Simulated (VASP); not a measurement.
# Lattice of La3In across functionals and dispersion corrections, part 2 of 3

Which functional gives the lattice of La3In as experiment finds it, and is a dearer one worth its cost? LASPH is on for some levels and off for others; the table marks which. The start is a cell from a database of measured crystal structures.

VASP 6.6.1, plane waves and PAW; the level of theory is named at each step.

Still holding for the runs below: The k-mesh is coarse for a metal.

So far. Step 2 (Relaxation with PBEsol): It ends with forces that vanish by symmetry and a pressure of 0.00 GPa. The volume lies -6.7 % from that of the database's start, which holds the thermal and zero-point expansion of its experiment. The conventional cell has a = 4.970 Å.

## Step 3: Relaxation with LDA

This step: LDA; plane waves and PAW (La, In_d) (VASP 6.6.1).

LDA, the lowest rung, knows the local density alone.

INCAR reads:

```
SYSTEM = La3In
PREC = Accurate
ENCUT = 520
EDIFF = 1E-06
NELM = 100
ISMEAR = -1
SIGMA = 0.05
LREAL = .FALSE.
ALGO = Normal
GGA = CA
NBANDS = 29
LORBIT = 11
LWAVE = .FALSE.
LCHARG = .FALSE.
KPAR = 2
IBRION = 2
NSW = 60
ISIF = 3
EDIFFG = -0.01
```

POSCAR reads:

```
La3In
1.0
    5.0854000000      0.0000000000      0.0000000000
    0.0000000000      5.0854000000      0.0000000000
    0.0000000000      0.0000000000      5.0854000000
La In
3 1
Direct
    0.0000000000      0.5000000000      0.5000000000
    0.5000000000      0.0000000000      0.5000000000
    0.5000000000      0.5000000000      0.0000000000
    0.0000000000      0.0000000000      0.0000000000
```

KPOINTS reads:

```
Automatic mesh
0
Gamma
4 4 4
0 0 0
```

PAW data sets: La and In_d (PBE family, release 64).

Started as:

```sh
mpirun -np 2 vasp_std
```

Log:

```text
[banner, memory and clock lines left out]
running    2 mpi-ranks, on    1 nodes
 distrk:  each k-point on    1 cores,    2 groups
 distr:  one band on    1 cores,    1 groups

 POSCAR found type information on POSCAR LaIn
 POSCAR found :  2 types and       4 ions
 [... a notice as in an earlier step ...]

 LDA part: xc-table for (Slater(with rela. corr.)+CA(PZ))
 , standard interpolation
 POSCAR, INCAR and KPOINTS ok, starting setup
 FFT: planning ... GRIDC
 FFT: planning ... GRID_SOFT
 FFT: planning ... GRID
 WAVECAR not read
 entering main loop
       N       E                     dE             d eps       ncg     rms          rms(c)
DAV:   1     0.578199650254E+03    0.57820E+03   -0.16594E+04   580   0.229E+03
DAV:   2     0.122154345974E+03   -0.45605E+03   -0.44442E+03   876   0.454E+02
DAV:   3    -0.130419958626E+01   -0.12346E+03   -0.12151E+03   836   0.286E+02
DAV:   4    -0.188112595773E+02   -0.17507E+02   -0.16954E+02  1080   0.105E+02
DAV:   5    -0.211495504292E+02   -0.23383E+01   -0.22427E+01  1144   0.357E+01    0.610E+00
DAV:   6    -0.212182834362E+02   -0.68733E-01   -0.47031E+00   992   0.165E+01    0.246E+00
DAV:   7    -0.212430461860E+02   -0.24763E-01   -0.74430E-01  1152   0.687E+00    0.117E+00
DAV:   8    -0.212420298887E+02    0.10163E-02   -0.11280E-01  1152   0.245E+00    0.478E-01
DAV:   9    -0.212427466224E+02   -0.71673E-03   -0.22239E-02  1152   0.110E+00    0.117E-01
DAV:  10    -0.212431772686E+02   -0.43065E-03   -0.43223E-03  1144   0.454E-01    0.449E-02
DAV:  11    -0.212432543247E+02   -0.77056E-04   -0.85186E-04  1128   0.194E-01    0.191E-02
DAV:  12    -0.212432741202E+02   -0.19795E-04   -0.19897E-04   936   0.831E-02    0.972E-03
DAV:  13    -0.212432779127E+02   -0.37925E-05   -0.44451E-05   864   0.458E-02    0.167E-03
DAV:  14    -0.212432787817E+02   -0.86903E-06   -0.93403E-06   760   0.209E-02
   1 F= -.21243279E+02 E0= -.21208498E+02  d E =-.212433E+02
 curvature:   0.00 expect dE= 0.000E+00 dE for cont linesearch  0.000E+00
 trial: gam= 0.00000 g(F)=  0.000E+00 g(S)=  0.428E+00 ort = 0.000E+00 (trialstep = 0.100E+01)
 search vector abs. value=  0.428E+00
 bond charge predicted
       N       E                     dE             d eps       ncg     rms          rms(c)
DAV:   1    -0.268945438720E+02   -0.56513E+01   -0.16182E+02   630   0.121E+02    0.133E+01
DAV:   2    -0.225032451860E+02    0.43913E+01   -0.17929E+01   802   0.596E+01    0.540E+00
DAV:   3    -0.213896970874E+02    0.11135E+01   -0.51118E+00   751   0.210E+01    0.190E+00
DAV:   4    -0.214102469759E+02   -0.20550E-01   -0.60232E-01   987   0.614E+00    0.982E-01
DAV:   5    -0.214152784268E+02   -0.50315E-02   -0.73866E-02  1091   0.225E+00    0.601E-01
DAV:   6    -0.214188847775E+02   -0.36064E-02   -0.19594E-02  1064   0.961E-01    0.184E-01
DAV:   7    -0.214191874923E+02   -0.30271E-03   -0.24886E-03   948   0.432E-01    0.137E-01
DAV:   8    -0.214194106726E+02   -0.22318E-03   -0.73075E-04  1115   0.258E-01    0.313E-02
DAV:   9    -0.214193996476E+02    0.11025E-04   -0.15817E-04  1056   0.100E-01    0.894E-03
DAV:  10    -0.214194026124E+02   -0.29647E-05   -0.29907E-05  1046   0.437E-02    0.822E-03
DAV:  11    -0.214194027296E+02   -0.11719E-06   -0.54958E-06   779   0.225E-02
   2 F= -.21419403E+02 E0= -.21388429E+02  d E =-.176124E+00
 trial-energy change:   -0.176124  1 .order   -0.160759   -0.428181    0.106663
 step:   0.8254(harm=  0.8006)  dis= 0.00000  next Energy=   -21.428632 (dE=-0.185E+00)
 bond charge predicted
       N       E                     dE             d eps       ncg     rms          rms(c)
DAV:   1    -0.215954874260E+02   -0.17608E+00   -0.52190E+00   679   0.233E+01    0.221E+00
DAV:   2    -0.214627923898E+02    0.13270E+00   -0.54355E-01   876   0.112E+01    0.994E-01
DAV:   3    -0.214298995341E+02    0.32893E-01   -0.24731E-01   843   0.482E+00    0.376E-01
DAV:   4    -0.214293009122E+02    0.59862E-03   -0.20250E-02  1011   0.154E+00    0.187E-01
DAV:   5    -0.214291037625E+02    0.19715E-03   -0.22826E-03  1123   0.373E-01    0.112E-01
DAV:   6    -0.214290911277E+02    0.12635E-04   -0.37856E-04  1019   0.166E-01    0.489E-02
DAV:   7    -0.214291133911E+02   -0.22263E-04   -0.17179E-04  1137   0.928E-02    0.161E-02
DAV:   8    -0.214291090658E+02    0.43253E-05   -0.19782E-05   864   0.381E-02    0.545E-03
DAV:   9    -0.214291090952E+02   -0.29427E-07   -0.29816E-06   615   0.154E-02
   3 F= -.21429109E+02 E0= -.21397636E+02  d E =-.185830E+00
 curvature:  -0.39 expect dE=-0.211E-06 dE for cont linesearch -0.211E-06
 trial: gam=-0.00112 g(F)=  0.393E-65 g(S)=  0.535E-06 ort = 0.479E-03 (trialstep = 0.965E+00)
 search vector abs. value=  0.101E-09
 reached required accuracy - stopping structural energy minimisation
```

It took 80 s on 2 MPI ranks of AMD EPYC 7R43, shared host; peak memory 0.35 GiB; 2.6 min of CPU time.

From OUTCAR (step 3):

```text
The static configuration has the point symmetry O_h .

 Found     10 irreducible k-points:

   NELECT =      46.0000    total number of electrons

 E-fermi :   8.8939

 k-point     1 :       0.0000    0.0000    0.0000
  band No.  band energies     occupation
    ...
     20       7.9071      2.00000
     21       7.9071      2.00000
     22       7.9071      2.00000
     23       7.9346      2.00000
     24       7.9346      2.00000
     25       9.8207      0.00000
     26       9.8207      0.00000
     27       9.8207      0.00000
     28      10.4653      0.00000
     29      10.9398      0.00000

 k-point     2 :       0.2500    0.0000    0.0000
  band No.  band energies     occupation
    ...
     20       7.3117      2.00000
     21       8.0424      2.00000
     22       8.1106      2.00000
     23       8.1106      2.00000
     24       8.5767      1.99649
     25       9.7214      0.00000
     26       9.7240      0.00000
     27       9.7240      0.00000
     28      10.2538      0.00000
     29      10.6885      0.00000

  Total       -0.0038464     -0.0038464     -0.0038464     -0.0000000     -0.0000000      0.0000000
  in kB       -0.0520222     -0.0520222     -0.0520222     -0.0000000     -0.0000000      0.0000000
  external PRESSURE =      -0.0520222 kB  Pullay stress =       0.0000000 kB

  energy-cutoff  :      520.00
  volume of cell :      118.46
      direct lattice vectors                 reciprocal lattice vectors
     4.911245718  0.000000000  0.000000000     0.203614329  0.000000000  0.000000000
    -0.000000000  4.911245718  0.000000000    -0.000000000  0.203614329  0.000000000
    -0.000000000 -0.000000000  4.911245718    -0.000000000 -0.000000000  0.203614329

 POSITION                                       TOTAL-FORCE (eV/Angst)
 -----------------------------------------------------------------------------------
     -0.00000      2.45562      2.45562        -0.000000     -0.000000      0.000000
      2.45562     -0.00000      2.45562        -0.000000     -0.000000      0.000000
      2.45562      2.45562      0.00000        -0.000000      0.000000      0.000000
      0.00000      0.00000      0.00000         0.000000      0.000000      0.000000
 -----------------------------------------------------------------------------------
    total drift:                                0.000000     -0.000000     -0.000000

  FREE ENERGIE OF THE ION-ELECTRON SYSTEM (eV)
  ---------------------------------------------------
  free  energy   TOTEN  =       -21.4291090952 eV

  energy  without entropy=      -21.3661631039  energy(sigma->0) =      -21.39763610

 total charge
# of ion       s       p       d       f       tot
--------------------------------------------------
    1        2.085   5.525   0.994   0.113   8.717
    2        2.085   5.525   0.994   0.113   8.717
    3        2.085   5.525   0.994   0.113   8.717
    4        0.919   0.785   9.825   0.000  11.528
--------------------------------------------------
tot          7.174  17.359  12.806   0.340  37.678

[... 8 parts as in an earlier step ...]

[... 5 further parts left out ...]
```

CONTCAR:

```
La3In
   1.00000000000000
     4.9112457176538449    0.0000000000000000    0.0000000000000000
    -0.0000000000000000    4.9112457176538449    0.0000000000000000
    -0.0000000000000000   -0.0000000000000000    4.9112457176538449
  La              In
     3     1
Direct
     0.0000000000000000    0.5000000000000000    0.5000000000000000
     0.5000000000000000    0.0000000000000000    0.5000000000000000
     0.5000000000000000    0.5000000000000000    0.0000000000000000
     0.0000000000000000    0.0000000000000000    0.0000000000000000
```

The PAW data sets were made with PBE, though LDA sets exist; this is a small mismatch. After so large a change of volume the plane waves of the start cell no longer fit, so the final stress carries a basis-set error.

Step by step:

```tsv
step	energy less that of the first step (eV)	largest force (eV/Å)	pressure (GPa)	volume (Å³)
1	0.0000	0.0000	-4.19	131.52
2	-0.1761	0.0000	1.19	115.82
3	-0.1858	0.0000	-0.01	118.46
```

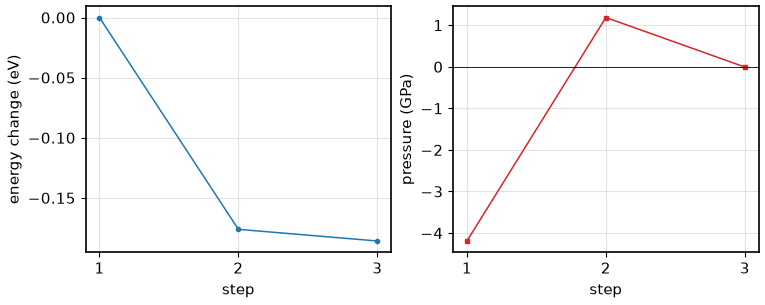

Energy and pressure along the relaxation.

```tsv
conventional cell, symmetrised	before	after	change
a (Å)	5.085	4.911	-3.4 %
b (Å)	5.085	4.911	-3.4 %
c (Å)	5.085	4.911	-3.4 %
volume (Å³/atom)	32.88	29.62	-9.9 %
```

The relaxed structure:

```xyz
4
Lattice="4.9112 0.0000 0.0000 0.0000 4.9112 0.0000 0.0000 0.0000 4.9112" Properties=species:S:1:pos:R:3 pbc="T T T"
La    0.0000    2.4556    2.4556
La    2.4556    0.0000    2.4556
La    2.4556    2.4556    0.0000
In    0.0000    0.0000    0.0000
```

Numbers from this step:

| Item | Value |
| --- | --- |
| free energy (TOTEN) | -21.43 eV |
| energy at zero smearing | -21.40 eV |
| Fermi energy | 8.894 eV |
| pressure | -0.005202 GPa |
| SCF cycles over all ionic steps | 34 |

It ends at 29.62 Å³/atom, -9.9 % from the start, with -0.01 GPa left. The conventional cell has a = 4.911 Å.

## Step 4: Relaxation with PBE

This step: PBE; plane waves and PAW (La, In_d) (VASP 6.6.1).

PBE, the usual starting point, adds the gradient of the density.

INCAR, as its differences from that of step 3:

```diff
@@ -9,3 +9,3 @@
 ALGO = Normal
-GGA = CA
+GGA = PE
 NBANDS = 29
```

POSCAR is that of step 3.

KPOINTS is that of step 3.

Started as:

```sh
mpirun -np 2 vasp_std
```

Log:

```text
[banner, memory and clock lines left out]
running    2 mpi-ranks, on    1 nodes
[...]
LDA part: xc-table for (Slater+PW92), standard interpolation
 POSCAR, INCAR and KPOINTS ok, starting setup
[...]
entering main loop
       N       E                     dE             d eps       ncg     rms          rms(c)
DAV:   1     0.584439995282E+03    0.58444E+03   -0.16616E+04   580   0.229E+03
DAV:   2     0.129635068858E+03   -0.45480E+03   -0.44326E+03   860   0.459E+02
DAV:   3     0.290917187327E+01   -0.12673E+03   -0.12456E+03   836   0.287E+02
DAV:   4    -0.158756020293E+02   -0.18785E+02   -0.18220E+02  1080   0.108E+02
[...]
DAV:  12    -0.184134056737E+02   -0.67703E-05   -0.94839E-05   920   0.640E-02    0.576E-03
DAV:  13    -0.184134082493E+02   -0.25756E-05   -0.20172E-05   800   0.305E-02    0.225E-03
DAV:  14    -0.184134091064E+02   -0.85713E-06   -0.45909E-06   768   0.154E-02
   1 F= -.18413409E+02 E0= -.18379239E+02  d E =-.184134E+02
[...]
N       E                     dE             d eps       ncg     rms          rms(c)
DAV:   1    -0.184254041950E+02   -0.11996E-01   -0.35924E-01   689   0.584E+00    0.580E-01
DAV:   2    -0.184162122354E+02    0.91920E-02   -0.34039E-02   886   0.256E+00    0.263E-01
DAV:   3    -0.184138394623E+02    0.23728E-02   -0.16560E-02   824   0.117E+00    0.105E-01
DAV:   4    -0.184138197158E+02    0.19747E-04   -0.12524E-03   990   0.349E-01    0.534E-02
DAV:   5    -0.184138144975E+02    0.52183E-05   -0.18222E-04  1136   0.109E-01    0.258E-02
DAV:   6    -0.184138243915E+02   -0.98940E-05   -0.23852E-05  1000   0.421E-02    0.825E-03
DAV:   7    -0.184138297169E+02   -0.53253E-05   -0.50885E-06   712   0.168E-02    0.272E-03
DAV:   8    -0.184138295463E+02    0.17059E-06   -0.72549E-07   440   0.166E-02
   2 F= -.18413830E+02 E0= -.18379947E+02  d E =-.420440E-03
 trial-energy change:   -0.000420  1 .order   -0.000413   -0.000978    0.000152
 step:   0.8699(harm=  0.8652)  dis= 0.00000  next Energy=   -18.413839 (dE=-0.430E-03)
 reached required accuracy - stopping structural energy minimisation
```

The job ended after 52 s (2 MPI ranks; peak memory 0.45 GiB; 1.7 min of CPU time).

From OUTCAR (step 4):

```text
  Total        0.0256007      0.0256007      0.0256007      0.0000000      0.0000000     -0.0000000
  in kB        0.3137425      0.3137425      0.3137425      0.0000000      0.0000000     -0.0000000
  external PRESSURE =       0.3137425 kB  Pullay stress =       0.0000000 kB

 POSITION                                       TOTAL-FORCE (eV/Angst)
 -----------------------------------------------------------------------------------
      0.00000      2.53766      2.53766        -0.000000      0.000000      0.000000
      2.53766      0.00000      2.53766        -0.000000      0.000000      0.000000
      2.53766      2.53766      0.00000         0.000000     -0.000000      0.000000
      0.00000      0.00000      0.00000        -0.000000     -0.000000      0.000000
 -----------------------------------------------------------------------------------
    total drift:                                0.000000     -0.000000     -0.000000

  FREE ENERGIE OF THE ION-ELECTRON SYSTEM (eV)
  ---------------------------------------------------
  free  energy   TOTEN  =       -18.4138295463 eV

  energy  without entropy=      -18.3460649474  energy(sigma->0) =      -18.37994725

[... 2 parts as in an earlier step ...]

[... 2 further parts left out ...]
[key lines of the parts left out:]
E-fermi :   8.1491
```

Step by step:

```tsv
step	energy less that of the first step (eV)	largest force (eV/Å)	pressure (GPa)	volume (Å³)
1	0.0000	0.0000	-0.20	131.52
2	-0.0004	0.0000	0.03	130.73
```

```tsv
conventional cell, symmetrised	before	after	change
a (Å)	5.085	5.075	-0.2 %
b (Å)	5.085	5.075	-0.2 %
c (Å)	5.085	5.075	-0.2 %
volume (Å³/atom)	32.88	32.68	-0.6 %
```

Final coordinates:

```xyz
4
Lattice="5.0753 0.0000 0.0000 0.0000 5.0753 0.0000 0.0000 0.0000 5.0753" Properties=species:S:1:pos:R:3 pbc="T T T"
La    0.0000    2.5377    2.5377
La    2.5377    0.0000    2.5377
La    2.5377    2.5377    0.0000
In    0.0000    0.0000    0.0000
```

It ends at 32.68 Å³/atom, -0.6 % from the start, with 0.03 GPa left. The conventional cell has a = 5.075 Å.

## Step 5: Relaxation with r2SCAN

This step: r2SCAN; plane waves and PAW (La, In_d) (VASP 6.6.1).

r2SCAN adds the kinetic-energy density, costs more than a GGA and is run with LASPH.

INCAR, as its differences from that of step 4:

```diff
@@ -9,3 +9,4 @@
 ALGO = Normal
-GGA = PE
+METAGGA = R2SCAN
+LASPH = .TRUE.
 NBANDS = 29
```

POSCAR is that of step 4.

KPOINTS is that of step 4.

Started as:

```sh
mpirun -np 2 vasp_std
```

Log:

```text
[banner, memory and clock lines left out]
running    2 mpi-ranks, on    1 nodes
[...]
[... a notice as in an earlier step ...]

 LDA part: xc-table for (None), standard interpolation
 POSCAR, INCAR and KPOINTS ok, starting setup
[...]
entering main loop
       N       E                     dE             d eps       ncg     rms          rms(c)
DAV:   1     0.500781349892E+03    0.50078E+03   -0.16995E+04   580   0.234E+03
DAV:   2     0.132727459034E+02   -0.48751E+03   -0.47593E+03   892   0.486E+02
DAV:   3    -0.108325685418E+03   -0.12160E+03   -0.11924E+03   883   0.303E+02
DAV:   4    -0.123684966374E+03   -0.15359E+02   -0.14886E+02  1088   0.104E+02
[...]
DAV:  12    -0.113308695946E+03   -0.44324E-05   -0.41487E-05  1144   0.537E-02    0.726E-03
DAV:  13    -0.113308696192E+03   -0.24604E-06   -0.11168E-05   888   0.245E-02    0.353E-03
DAV:  14    -0.113308695514E+03    0.67774E-06   -0.12044E-06   592   0.136E-02
   1 F= -.11330870E+03 E0= -.11327592E+03  d E =-.113309E+03
[...]
DAV:   9    -0.113309825652E+03   -0.26233E-05   -0.40716E-06   763   0.158E-02    0.141E-03
DAV:  10    -0.113309826284E+03   -0.63183E-06   -0.43758E-07   440   0.959E-03
   2 F= -.11330983E+03 E0= -.11327757E+03  d E =-.113077E-02
 trial-energy change:   -0.001131  1 .order   -0.001093   -0.002727    0.000541
 step:   0.8436(harm=  0.8344)  dis= 0.00000  next Energy=  -113.309868 (dE=-0.117E-02)
[...]
N       E                     dE             d eps       ncg     rms          rms(c)
DAV:   1    -0.113310487020E+03   -0.66137E-03   -0.23728E-02   670   0.152E+00    0.147E-01
DAV:   2    -0.113310020416E+03    0.46660E-03   -0.21781E-03   915   0.652E-01    0.686E-02
DAV:   3    -0.113309877091E+03    0.14333E-03   -0.88248E-04   827   0.282E-01    0.351E-02
DAV:   4    -0.113309874163E+03    0.29275E-05   -0.51894E-05  1019   0.793E-02    0.186E-02
DAV:   5    -0.113309868816E+03    0.53471E-05   -0.95578E-06   883   0.238E-02    0.611E-03
DAV:   6    -0.113309866414E+03    0.24017E-05   -0.10556E-06   440   0.155E-02    0.141E-03
DAV:   7    -0.113309865853E+03    0.56128E-06   -0.55785E-07   425   0.150E-02
   3 F= -.11330987E+03 E0= -.11327753E+03  d E =-.117034E-02
[...]
reached required accuracy - stopping structural energy minimisation
```

The job ended after 4.5 min (2 MPI ranks; peak memory 0.48 GiB).

From OUTCAR (step 5):

```text
  Total        0.0032662      0.0032662      0.0032662     -0.0000000     -0.0000000      0.0000000
  in kB        0.0401253      0.0401253      0.0401253     -0.0000000     -0.0000000      0.0000000
  external PRESSURE =       0.0401253 kB  Pullay stress =       0.0000000 kB

 POSITION                                       TOTAL-FORCE (eV/Angst)
 -----------------------------------------------------------------------------------
     -0.00000      2.53560      2.53560        -0.000000     -0.000000      0.000000
      2.53560     -0.00000      2.53560         0.000000      0.000000      0.000000
      2.53560      2.53560      0.00000        -0.000000      0.000000      0.000000
      0.00000      0.00000      0.00000        -0.000000     -0.000000      0.000000
 -----------------------------------------------------------------------------------
    total drift:                               -0.000000     -0.000000     -0.000000

  FREE ENERGIE OF THE ION-ELECTRON SYSTEM (eV)
  ---------------------------------------------------
  free  energy   TOTEN  =      -113.3098658532 eV

  energy  without entropy=     -113.2451956137  energy(sigma->0) =     -113.27753073

[... 2 parts as in an earlier step ...]

[... 2 further parts left out ...]
[key lines of the parts left out:]
E-fermi :   8.2717
```

The steps of the relaxation:

```tsv
step	energy less that of the first step (eV)	largest force (eV/Å)	pressure (GPa)	volume (Å³)
1	0.0000	0.0000	-0.33	131.52
2	-0.0011	0.0000	0.07	130.21
3	-0.0012	0.0000	0.00	130.42
```

```tsv
conventional cell, symmetrised	before	after	change
a (Å)	5.085	5.071	-0.3 %
b (Å)	5.085	5.071	-0.3 %
c (Å)	5.085	5.071	-0.3 %
volume (Å³/atom)	32.88	32.60	-0.8 %
```

Final coordinates:

```xyz
4
Lattice="5.0712 0.0000 0.0000 0.0000 5.0712 0.0000 0.0000 0.0000 5.0712" Properties=species:S:1:pos:R:3 pbc="T T T"
La    0.0000    2.5356    2.5356
La    2.5356    0.0000    2.5356
La    2.5356    2.5356    0.0000
In    0.0000    0.0000    0.0000
```

It ends at 32.60 Å³/atom, -0.8 % from the start, with 0.00 GPa left. The conventional cell has a = 5.071 Å.

[end of part 2 of 3]

[Lines on the potential files, build, host, timing and source positions are cut from VASP's logs without a mark.]

[Logs are printed without paths, hosts, clocks, repeated set-up lines and the standing remarks that a program may print on its own settings, such as how far it seeks lower states.]

[Hosts, paths, dates, database ids (printed as entryN), source tags and the programs' standing remarks are cut or masked in the printed files.]

[A measured line is paired with the nearest computed mode of its activity, which favours agreement.]

[In band tables of VASP the shares of atoms and orbitals are scaled to a sum of 1 inside the atoms' spheres.]
